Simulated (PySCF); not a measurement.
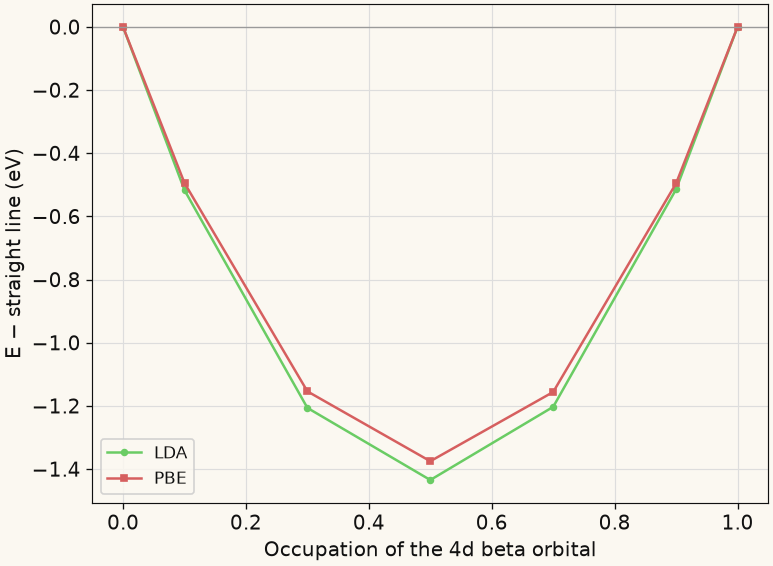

One 4d beta orbital of Rh⁺ ([Kr] 4d⁸) is emptied in steps. The plot gives the energy less the straight line between the integer ends. PySCF, jorge-DZP-DKH, spin-free X2C-1e, unrestricted single determinants, no spin-orbit coupling.

**What do the curves say about each method?**

LDA: convex (delocalisation error), largest departure −1.4 eV, removal energy 17.24 eV; PBE: convex (delocalisation error), largest departure −1.4 eV, removal energy 16.87 eV. The NIST semi-empirical removal energy is 18.08 eV. The exact energy is a straight line between whole electron numbers.

Cost: of two timed runs behind this, the shorter needed 4.9 s of wall time and the longer 6.1 s, on one thread of Intel Xeon Platinum 8259CL. The hosts were shared, so the times are rough.
